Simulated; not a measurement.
# Al2O3 (R-3c): the host for defect calculations

Aim: the runs on the perfect crystal Al2O3 (R-3c) that a defect calculation needs first.

Method: plane-wave PAW DFT, PBEsol; relaxation of the defect-free supercell in its symmetry; PAW set soft_1, in the first sound run; inputs show where later runs differ.

### 1. The structure

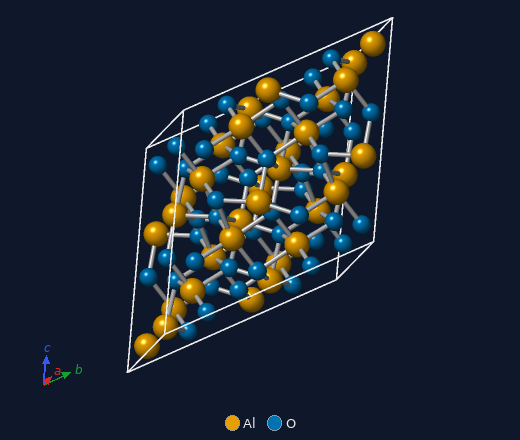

Start, viewed slightly off an axis; aluminium orange, oxygen blue. Bonds to atoms that aren't drawn are left out.

The cell holds 80 atoms: 32 Al and 48 O. Its edges and angles: a = 10.278 Å, b = 10.278 Å, c = 10.278 Å, α = 55.3°, β = 55.3°, γ = 55.3°.

### 2. Defect free supercell relaxed in its symmetry

This cell, the one that will hold the defects, is built from the relaxed host. Its coarser k-points can move the atoms a little, so it is relaxed from the symmetric sites, as the reference for the test of stability.

The input, pristine.symmetric/input.yaml:

```yaml
crystal:
  lattice:
    - [4.7733053271, 2.7558691155, 8.6752450701]
    - [-4.7733053271, 2.7558691155, 8.6752450701]
    - [0.0, -5.5117382311, 8.6752450701]
  atoms:
    - { symbol: Al, position: [0.3239765989, 0.3239765989, 0.3239765989] }
    - { symbol: Al, position: [0.4260234011, 0.4260234011, 0.4260234011] }
    - { symbol: Al, position: [0.0739765989, 0.0739765989, 0.0739765989] }
    - { symbol: Al, position: [0.1760234011, 0.1760234011, 0.1760234011] }
    - { symbol: O, position: [0.2220841528, 0.0279158472, 0.375] }
    - { symbol: O, position: [0.4720841528, 0.125, 0.2779158472] }
    - { symbol: O, position: [0.0279158472, 0.375, 0.2220841528] }
    - { symbol: O, position: [0.375, 0.2220841528, 0.0279158472] }
    - { symbol: O, position: [0.125, 0.2779158472, 0.4720841528] }
    - { symbol: O, position: [0.2779158472, 0.4720841528, 0.125] }
    - { symbol: Al, position: [0.3239765989, 0.3239765989, 0.8239765989] }
    - { symbol: Al, position: [0.4260234011, 0.4260234011, 0.9260234011] }
    - { symbol: Al, position: [0.0739765989, 0.0739765989, 0.5739765989] }
    - { symbol: Al, position: [0.1760234011, 0.1760234011, 0.6760234011] }
    - { symbol: O, position: [0.2220841528, 0.0279158472, 0.875] }
    - { symbol: O, position: [0.4720841528, 0.125, 0.7779158473] }
    - { symbol: O, position: [0.0279158472, 0.375, 0.7220841528] }
    - { symbol: O, position: [0.375, 0.2220841528, 0.5279158472] }
    - { symbol: O, position: [0.125, 0.2779158472, 0.9720841528] }
    - { symbol: O, position: [0.2779158472, 0.4720841528, 0.625] }
    - { symbol: Al, position: [0.3239765989, 0.8239765989, 0.3239765989] }
    - { symbol: Al, position: [0.4260234011, 0.9260234011, 0.4260234011] }
    - { symbol: Al, position: [0.0739765989, 0.5739765989, 0.0739765989] }
    - { symbol: Al, position: [0.1760234011, 0.6760234011, 0.1760234011] }
    - { symbol: O, position: [0.2220841528, 0.5279158472, 0.375] }
    - { symbol: O, position: [0.4720841528, 0.625, 0.2779158472] }
    - { symbol: O, position: [0.0279158472, 0.875, 0.2220841528] }
    - { symbol: O, position: [0.375, 0.7220841528, 0.0279158472] }
    - { symbol: O, position: [0.125, 0.7779158473, 0.4720841528] }
    - { symbol: O, position: [0.2779158472, 0.9720841528, 0.125] }
    - { symbol: Al, position: [0.3239765989, 0.8239765989, 0.8239765989] }
    - { symbol: Al, position: [0.4260234011, 0.9260234011, 0.9260234011] }
    - { symbol: Al, position: [0.0739765989, 0.5739765989, 0.5739765989] }
    - { symbol: Al, position: [0.1760234011, 0.6760234011, 0.6760234011] }
    - { symbol: O, position: [0.2220841528, 0.5279158472, 0.875] }
    - { symbol: O, position: [0.4720841528, 0.625, 0.7779158473] }
    - { symbol: O, position: [0.0279158472, 0.875, 0.7220841528] }
    - { symbol: O, position: [0.375, 0.7220841528, 0.5279158472] }
    - { symbol: O, position: [0.125, 0.7779158473, 0.9720841528] }
    - { symbol: O, position: [0.2779158472, 0.9720841528, 0.625] }
    - { symbol: Al, position: [0.8239765989, 0.3239765989, 0.3239765989] }
    - { symbol: Al, position: [0.9260234011, 0.4260234011, 0.4260234011] }
    - { symbol: Al, position: [0.5739765989, 0.0739765989, 0.0739765989] }
    - { symbol: Al, position: [0.6760234011, 0.1760234011, 0.1760234011] }
    - { symbol: O, position: [0.7220841528, 0.0279158472, 0.375] }
    - { symbol: O, position: [0.9720841528, 0.125, 0.2779158472] }
    - { symbol: O, position: [0.5279158472, 0.375, 0.2220841528] }
    - { symbol: O, position: [0.875, 0.2220841528, 0.0279158472] }
    - { symbol: O, position: [0.625, 0.2779158472, 0.4720841528] }
    - { symbol: O, position: [0.7779158473, 0.4720841528, 0.125] }
    - { symbol: Al, position: [0.8239765989, 0.3239765989, 0.8239765989] }
    - { symbol: Al, position: [0.9260234011, 0.4260234011, 0.9260234011] }
    - { symbol: Al, position: [0.5739765989, 0.0739765989, 0.5739765989] }
    - { symbol: Al, position: [0.6760234011, 0.1760234011, 0.6760234011] }
    - { symbol: O, position: [0.7220841528, 0.0279158472, 0.875] }
    - { symbol: O, position: [0.9720841528, 0.125, 0.7779158473] }
    - { symbol: O, position: [0.5279158472, 0.375, 0.7220841528] }
    - { symbol: O, position: [0.875, 0.2220841528, 0.5279158472] }
    - { symbol: O, position: [0.625, 0.2779158472, 0.9720841528] }
    - { symbol: O, position: [0.7779158473, 0.4720841528, 0.625] }
    - { symbol: Al, position: [0.8239765989, 0.8239765989, 0.3239765989] }
    - { symbol: Al, position: [0.9260234011, 0.9260234011, 0.4260234011] }
    - { symbol: Al, position: [0.5739765989, 0.5739765989, 0.0739765989] }
    - { symbol: Al, position: [0.6760234011, 0.6760234011, 0.1760234011] }
    - { symbol: O, position: [0.7220841528, 0.5279158472, 0.375] }
    - { symbol: O, position: [0.9720841528, 0.625, 0.2779158472] }
    - { symbol: O, position: [0.5279158472, 0.875, 0.2220841528] }
    - { symbol: O, position: [0.875, 0.7220841528, 0.0279158472] }
    - { symbol: O, position: [0.625, 0.7779158473, 0.4720841528] }
    - { symbol: O, position: [0.7779158473, 0.9720841528, 0.125] }
    - { symbol: Al, position: [0.8239765989, 0.8239765989, 0.8239765989] }
    - { symbol: Al, position: [0.9260234011, 0.9260234011, 0.9260234011] }
    - { symbol: Al, position: [0.5739765989, 0.5739765989, 0.5739765989] }
    - { symbol: Al, position: [0.6760234011, 0.6760234011, 0.6760234011] }
    - { symbol: O, position: [0.7220841528, 0.5279158472, 0.875] }
    - { symbol: O, position: [0.9720841528, 0.625, 0.7779158473] }
    - { symbol: O, position: [0.5279158472, 0.875, 0.7220841528] }
    - { symbol: O, position: [0.875, 0.7220841528, 0.5279158472] }
    - { symbol: O, position: [0.625, 0.7779158473, 0.9720841528] }
    - { symbol: O, position: [0.7779158473, 0.9720841528, 0.625] }
basis:
  ecutwfc: 420
  xc_grid: 2
hamiltonian:
  xc: pbesol
  pseudopotentials: { kind: paw, paw: { folder: soft_1 }, xc_functional: pbe }
kpoints:
  mp_grid: { grid: [1, 1, 1] }
scf:
  occupations: { method: fermi_dirac, width: 0.01 }
  max_iter: 100
  lower_state_search: "off"
output:
  forces: true
relax:
  f_tol: 0.015
  max_steps: 60
  escape_saddle: false
checkpoint:
  write: "../pristine.symmetric.run"
  compress: false
  write_wavefunctions: false
  write_every: 100000
```

Run with:

```bash
> dft run input.yaml --threads 8 --pin off --max-ram 18841MiB --backend cpu --events-out ev --progress --plain --runs-dir out
```

Numbers of over 12 decimals in the logs are rounded to 6 here.

What it wrote:

```text
[... repeated set-up lines and file paths are left out, and long positions are rounded to six places ...]
Engine: dft, aarch64-unknown-linux-gnu
Pseudopotentials: kind: paw
Pseudopotential: Al, paw, valence charge 3, recommended cutoff 420 eV (normal), soft_1/Al.paw
Pseudopotential: O, paw, valence charge 6, recommended cutoff 420 eV (normal), soft_1/O.paw
Functional definition: PBEsol
  exchange = pbesol_x
  correlation = pbesol_c
Crystal: 80 atoms, lattice volume = 684.717 Å³
Basis set: ecut = 420 eV, 13355 PW (Γ), exchange–correlation on 144×144×144 points (8 copies of the dense FFT grid, shifted against one another)
Bands: 272, of which v1, the nominal top of the filled ones, is band 192 counted from 1 (191 counted from 0)
Symmetry: 96 space group operations
Space group: R-3c (ITA 167), of the structure as read, at distance tolerance 8.8e-5 Å
k-points: 1
Non-local potential: Al, projectors of the file, l = 0: 2, l = 1: 2, l = 2: 1
Non-local potential: O, projectors of the file, l = 0: 2, l = 1: 2, l = 2: 1
PAW form: soft (Blöchl's): semilocal exchange-correlation on the pseudo side does not see the compensation charge
PAW frozen core: Al, regenerated for the run's functional, and the local potential with it (the file was generated under x = pbe(κ = 0.804, μ = 0.219515), c = pbe(β = 0.066725))
PAW frozen core: O, regenerated for the run's functional, and the local potential with it (the file was generated under x = pbe(κ = 0.804, μ = 0.219515), c = pbe(β = 0.066725))
PAW one-centre angular grid: Al, 110 points (default); XC on 64 Gauss nodes
PAW one-centre angular grid: O, 110 points (default); XC on 64 Gauss nodes
Initial density: superposition of atomic densities (chi_scale 0.1, normalization cell, long waves kept (reshape's long-wave potential 0.00 eV rms))
Initial wavefunctions: pseudopotential atomic-orbital guess
Functional: x = pbesol(κ = 0.804, μ = 0.123457), c = pbesol(β = 0.046)
SCF iter   1: F=—  HF=-43856.645328 eV  |F-HF|=—  |Δ(HF+E_count)|=         —  Δρ=1.18e-1  dr2=9.08e1  ethr=3.10e-3  ⟨swp⟩=6.0  Hψ=1155  notcnv=0  defer=34
preconditioner: auto → Resta (q_TF=auto, 2.478 Å⁻¹)  ε∞=3.3  [insulator: Δε(μ)=7.013 eV  Ē_g=18.256 eV  σ=0.010 eV  W_gap=1.00  n_scr=174 (ndim 8)  ℏωp=27.8 eV  f_vac=0.000  D(μ)=0.00/eV (n_scr^D=0)  ε∞_Penn≈3.3]
SCF iter   2: F=—  HF=-43832.209392 eV  |F-HF|=—  |Δ(HF+E_count)|=    2.44e1  Δρ=4.16e-2  dr2=5.90e0  ethr=3.10e-3  ⟨swp⟩=2.0  Hψ=508  notcnv=0  defer=76
SCF iter   3: F=—  HF=-43830.961773 eV  |F-HF|=—  |Δ(HF+E_count)|=    1.25e0  Δρ=2.06e-2  dr2=1.65e0  ethr=1.54e-3  ⟨swp⟩=2.0  Hψ=199  notcnv=0  defer=76
SCF iter   4: F=—  HF=-43830.689646 eV  |F-HF|=—  |Δ(HF+E_count)|=   2.72e-1  Δρ=1.36e-3  dr2=6.86e-3  ethr=4.30e-4  ⟨swp⟩=3.0  Hψ=386  notcnv=0  defer=76
SCF iter   5: F=—  HF=-43830.695564 eV  |F-HF|=—  |Δ(HF+E_count)|=   5.92e-3  Δρ=1.60e-4  dr2=1.94e-4  ethr=1.79e-6  ⟨swp⟩=2.0  Hψ=343  notcnv=0  defer=76
SCF iter   6: F=—  HF=-43830.696216 eV  |F-HF|=—  |Δ(HF+E_count)|=   6.52e-4  Δρ=4.07e-5  dr2=1.23e-5  ethr=5.04e-8  ⟨swp⟩=2.0  Hψ=443  notcnv=0  defer=76
SCF iter   7: F=-43830.696223 eV  HF=-43830.696223 eV  |F-HF|=3.04e-8  |Δ(HF+E_count)|=   7.17e-6  Δρ=4.46e-6  dr2=9.68e-8  ethr=1.46e-9  ⟨swp⟩=4.0  Hψ=699  notcnv=0
SCF 1 converged in 7 iterations: F = -43830.696223 eV  dr2 = 9.68e-8
  greatest PAW one-centre occupation: 0.855 electrons in one spin orbital (limit 2), on the O atom at site 79 (counted from 0), in its partial waves of l = 0
relax step   1: F+E_penalty+E_count = -43830.69622321 eV  Δ(F+E_penalty+E_count) = +0.000e0 eV  max|allowed force component| = 3.414e-2 eV/Å  Δτ_max = 0.0000 Å  (7 SCF iters, dr2 threshold 5.63e-6 eV, accepted)
[... the SCF cycles and remarks between the steps are left out from here to the last step ...]
relax step   2: F+E_penalty+E_count = -43830.69707940 eV  Δ(F+E_penalty+E_count) = -8.562e-4 eV  max|allowed force component| = 1.643e-2 eV/Å  Δτ_max = 0.0009 Å  (4 SCF iters, accepted)
SCF iter   1: F=—  HF=-43830.696783 eV  |F-HF|=—  |Δ(HF+E_count)|=         —  Δρ=9.68e-5  dr2=7.68e-5  ethr=1.03e-7  ⟨swp⟩=2.0  Hψ=515  notcnv=0  defer=76
SCF iter   2: F=—  HF=-43830.697391 eV  |F-HF|=—  |Δ(HF+E_count)|=   6.09e-4  Δρ=4.65e-5  dr2=1.93e-5  ethr=2.00e-8  ⟨swp⟩=3.0  Hψ=457  notcnv=0  defer=76
SCF iter   3: F=—  HF=-43830.697384 eV  |F-HF|=—  |Δ(HF+E_count)|=   7.77e-6  Δρ=5.55e-6  dr2=1.17e-7  ethr=5.02e-9  ⟨swp⟩=2.0  Hψ=340  notcnv=0  defer=76
SCF iter   4: F=-43830.697384 eV  HF=-43830.697384 eV  |F-HF|=2.51e-8  |Δ(HF+E_count)|=   2.32e-8  Δρ=2.72e-6  dr2=3.08e-8  ethr=2.60e-11  ⟨swp⟩=4.0  Hψ=758  notcnv=0
SCF 3 converged in 4 iterations: F = -43830.697384 eV  dr2 = 3.08e-8
relax step   3: F+E_penalty+E_count = -43830.69738366 eV  Δ(F+E_penalty+E_count) = -3.043e-4 eV  max|allowed force component| = 1.061e-2 eV/Å  Δτ_max = 0.0005 Å  (4 SCF iters, accepted)
SCF converged after 4 iterations
Free energy (F): -43830.697384 eV
Harris-Foulkes:  -43830.697384 eV  (|F-HF|=2.51e-8)
Internal energy: -43830.697384 eV  (E = F + TS)
E sigma→0 (E₀):  -43830.697384 eV
Fermi energy:    10.533469 eV
--- Per-component energies (eV) ---
  E_band       = 453.798068
  E_kinetic    = 9091.505942
  E_local      = -15692.406032  (includes V_loc(G=0)·N_el)
  E_nonlocal   = 2827.098572
  E_hartree    = 5933.645279
  E_xc         = -4679.237084
  E_vxc        = -5413.494840  (∫ρ·V_xc dr)
  E_paw        = -22179.337669  (= ΣΔE_a)
  E_vpaw       = -2226.259956  (= ΣTr[D̂ρ^β])
  E_aug_tail   = 0.038108  (compensation charges beyond the density's cutoff)
  E_ewald      = -19134.310770
  E_core_change = 2.306270  (= ΣΔE_core)
  E_smearing   = -0.000000  (= −TS)
  E_closure    = 0.000000  (closes the sum)
  Σ components = -43830.697384   (vs F -43830.697384, Δ=0.00e0)
--- Forces (eV/Å), atoms counted from 1 ---
  atom   1  Al    -0.00000000     0.00000000    -0.01060728
  atom   2  Al     0.00000000    -0.00000000     0.01060728
  atom   3  Al    -0.00000000     0.00000000    -0.01060728
  atom   4  Al     0.00000000    -0.00000000     0.01060728
  atom   5  O     -0.00340990    -0.00000000     0.00000000
  atom   6  O     -0.00170495    -0.00295306    -0.00000000
  atom   7  O      0.00170495     0.00295306     0.00000000
  atom   8  O      0.00170495    -0.00295306    -0.00000000
  atom   9  O     -0.00170495     0.00295306     0.00000000
  atom  10  O      0.00340990    -0.00000000    -0.00000000
  atom  11  Al    -0.00000000     0.00000000    -0.01060728
  atom  12  Al     0.00000000    -0.00000000     0.01060728
  atom  13  Al    -0.00000000     0.00000000    -0.01060728
  atom  14  Al     0.00000000    -0.00000000     0.01060728
  atom  15  O     -0.00340990     0.00000000     0.00000000
  atom  16  O     -0.00170495    -0.00295306    -0.00000000
  atom  17  O      0.00170495     0.00295306     0.00000000
  atom  18  O      0.00170495    -0.00295306    -0.00000000
  atom  19  O     -0.00170495     0.00295306     0.00000000
  atom  20  O      0.00340990     0.00000000    -0.00000000
  atom  21  Al    -0.00000000     0.00000000    -0.01060728
  atom  22  Al     0.00000000    -0.00000000     0.01060728
  atom  23  Al    -0.00000000     0.00000000    -0.01060728
  atom  24  Al    -0.00000000    -0.00000000     0.01060728
  atom  25  O     -0.00340990     0.00000000     0.00000000
  atom  26  O     -0.00170495    -0.00295306    -0.00000000
  atom  27  O      0.00170495     0.00295306     0.00000000
  atom  28  O      0.00170495    -0.00295306    -0.00000000
  atom  29  O     -0.00170495     0.00295306     0.00000000
  atom  30  O      0.00340990    -0.00000000    -0.00000000
  atom  31  Al    -0.00000000     0.00000000    -0.01060728
  atom  32  Al     0.00000000    -0.00000000     0.01060728
  atom  33  Al    -0.00000000     0.00000000    -0.01060728
  atom  34  Al    -0.00000000    -0.00000000     0.01060728
  atom  35  O     -0.00340990    -0.00000000     0.00000000
  atom  36  O     -0.00170495    -0.00295306    -0.00000000
  atom  37  O      0.00170495     0.00295306     0.00000000
  atom  38  O      0.00170495    -0.00295306    -0.00000000
  atom  39  O     -0.00170495     0.00295306     0.00000000
  atom  40  O      0.00340990    -0.00000000    -0.00000000
[...]
atom  69  O     -0.00170495     0.00295306     0.00000000
  atom  70  O      0.00340990    -0.00000000    -0.00000000
  atom  71  Al    -0.00000000     0.00000000    -0.01060728
  atom  72  Al     0.00000000    -0.00000000     0.01060728
  atom  73  Al    -0.00000000     0.00000000    -0.01060728
  atom  74  Al     0.00000000    -0.00000000     0.01060728
  atom  75  O     -0.00340990    -0.00000000     0.00000000
  atom  76  O     -0.00170495    -0.00295306    -0.00000000
  atom  77  O      0.00170495     0.00295306     0.00000000
  atom  78  O      0.00170495    -0.00295306    -0.00000000
  atom  79  O     -0.00170495     0.00295306     0.00000000
  atom  80  O      0.00340990    -0.00000000    -0.00000000
  max |Σ_I F_I| component: 9.54e-17 eV/Å
--- Relaxed structure (3 steps of the walk, 3 accepted, 0 SCFs on fresh bases) ---
  F+E_penalty+E_count = -43830.69738366 eV   max|allowed force component| = 1.061e-2 eV/Å
  atoms:
    - { symbol: Al, position: [0.323984, 0.323984, 0.323984] }
    - { symbol: Al, position: [0.426016, 0.426016, 0.426016] }
    - { symbol: Al, position: [0.073984, 0.073984, 0.073984] }
    - { symbol: Al, position: [0.176016, 0.176016, 0.176016] }
    - { symbol: O, position: [0.221941, 0.028059, 0.375] }
    - { symbol: O, position: [0.471941, 0.125, 0.278059] }
    - { symbol: O, position: [0.028059, 0.375, 0.221941] }
    - { symbol: O, position: [0.375, 0.221941, 0.028059] }
    - { symbol: O, position: [0.125000, 0.278059, 0.471941] }
    - { symbol: O, position: [0.278059, 0.471941, 0.125000] }
    - { symbol: Al, position: [0.323984, 0.323984, 0.823984] }
    - { symbol: Al, position: [0.426016, 0.426016, 0.926016] }
    - { symbol: Al, position: [0.073984, 0.073984, 0.573984] }
    - { symbol: Al, position: [0.176016, 0.176016, 0.676016] }
    - { symbol: O, position: [0.221941, 0.028059, 0.875000] }
    - { symbol: O, position: [0.471941, 0.125000, 0.778059] }
    - { symbol: O, position: [0.028059, 0.375, 0.721941] }
    - { symbol: O, position: [0.375, 0.221941, 0.528059] }
    - { symbol: O, position: [0.125000, 0.278059, 0.971941] }
    - { symbol: O, position: [0.278059, 0.471941, 0.625] }
    - { symbol: Al, position: [0.323984, 0.823984, 0.323984] }
    - { symbol: Al, position: [0.426016, 0.926016, 0.426016] }
    - { symbol: Al, position: [0.073984, 0.573984, 0.073984] }
    - { symbol: Al, position: [0.176016, 0.676016, 0.176016] }
    - { symbol: O, position: [0.221941, 0.528059, 0.375000] }
    - { symbol: O, position: [0.471941, 0.625, 0.278059] }
    - { symbol: O, position: [0.028059, 0.875, 0.221941] }
    - { symbol: O, position: [0.375000, 0.721941, 0.028059] }
    - { symbol: O, position: [0.125, 0.778059, 0.471941] }
    - { symbol: O, position: [0.278059, 0.971941, 0.125] }
    - { symbol: Al, position: [0.323984, 0.823984, 0.823984] }
    - { symbol: Al, position: [0.426016, 0.926016, 0.926016] }
    - { symbol: Al, position: [0.073984, 0.573984, 0.573984] }
    - { symbol: Al, position: [0.176016, 0.676016, 0.676016] }
    - { symbol: O, position: [0.221941, 0.528059, 0.875] }
    - { symbol: O, position: [0.471941, 0.625, 0.778059] }
    - { symbol: O, position: [0.028059, 0.875, 0.721941] }
    - { symbol: O, position: [0.375000, 0.721941, 0.528059] }
    - { symbol: O, position: [0.125000, 0.778059, 0.971941] }
    - { symbol: O, position: [0.278059, 0.971941, 0.625000] }
    - { symbol: Al, position: [0.823984, 0.323984, 0.323984] }
    - { symbol: Al, position: [0.926016, 0.426016, 0.426016] }
    - { symbol: Al, position: [0.573984, 0.073984, 0.073984] }
    - { symbol: Al, position: [0.676016, 0.176016, 0.176016] }
    - { symbol: O, position: [0.721941, 0.028059, 0.375000] }
    - { symbol: O, position: [0.971941, 0.125000, 0.278059] }
    - { symbol: O, position: [0.528059, 0.375, 0.221941] }
    - { symbol: O, position: [0.875, 0.221941, 0.028059] }
    - { symbol: O, position: [0.625000, 0.278059, 0.471941] }
    - { symbol: O, position: [0.778059, 0.471941, 0.125000] }
    - { symbol: Al, position: [0.823984, 0.323984, 0.823984] }
    - { symbol: Al, position: [0.926016, 0.426016, 0.926016] }
    - { symbol: Al, position: [0.573984, 0.073984, 0.573984] }
    - { symbol: Al, position: [0.676016, 0.176016, 0.676016] }
    - { symbol: O, position: [0.721941, 0.028059, 0.875] }
    - { symbol: O, position: [0.971941, 0.125000, 0.778059] }
    - { symbol: O, position: [0.528059, 0.375, 0.721941] }
    - { symbol: O, position: [0.875, 0.221941, 0.528059] }
    - { symbol: O, position: [0.625, 0.278059, 0.971941] }
    - { symbol: O, position: [0.778059, 0.471941, 0.625000] }
    - { symbol: Al, position: [0.823984, 0.823984, 0.323984] }
    - { symbol: Al, position: [0.926016, 0.926016, 0.426016] }
    - { symbol: Al, position: [0.573984, 0.573984, 0.073984] }
    - { symbol: Al, position: [0.676016, 0.676016, 0.176016] }
    - { symbol: O, position: [0.721941, 0.528059, 0.375000] }
    - { symbol: O, position: [0.971941, 0.625000, 0.278059] }
    - { symbol: O, position: [0.528059, 0.875, 0.221941] }
    - { symbol: O, position: [0.875, 0.721941, 0.028059] }
    - { symbol: O, position: [0.625, 0.778059, 0.471941] }
    - { symbol: O, position: [0.778059, 0.971941, 0.125000] }
    - { symbol: Al, position: [0.823984, 0.823984, 0.823984] }
    - { symbol: Al, position: [0.926016, 0.926016, 0.926016] }
    - { symbol: Al, position: [0.573984, 0.573984, 0.573984] }
    - { symbol: Al, position: [0.676016, 0.676016, 0.676016] }
    - { symbol: O, position: [0.721941, 0.528059, 0.875] }
    - { symbol: O, position: [0.971941, 0.625000, 0.778059] }
    - { symbol: O, position: [0.528059, 0.875000, 0.721941] }
    - { symbol: O, position: [0.875, 0.721941, 0.528059] }
    - { symbol: O, position: [0.625000, 0.778059, 0.971941] }
    - { symbol: O, position: [0.778059, 0.971941, 0.625] }
```

The job ended after 6.5 s (8 threads of Arm Neoverse V1, shared host; peak memory 0.92 GiB; 40 s of CPU time).

Hardly anything moved in the relaxation; the energy changed by under 0.2 meV an atom.

(Continued in part 2 of 2.)

[Logs are printed without paths, hosts, clocks, repeated set-up lines and the standing remarks that a program may print on its own settings, such as how far it seeks lower states.]

[Hosts, paths, dates, database ids (printed as entryN), source tags and the programs' standing remarks are cut or masked in the printed files.]

[Runs of the host that timed out are not shown.]

[For some hosts the program warned that the k-mesh of the response run may be too coarse for force constants and the static dielectric constant; such warnings are not always shown.]
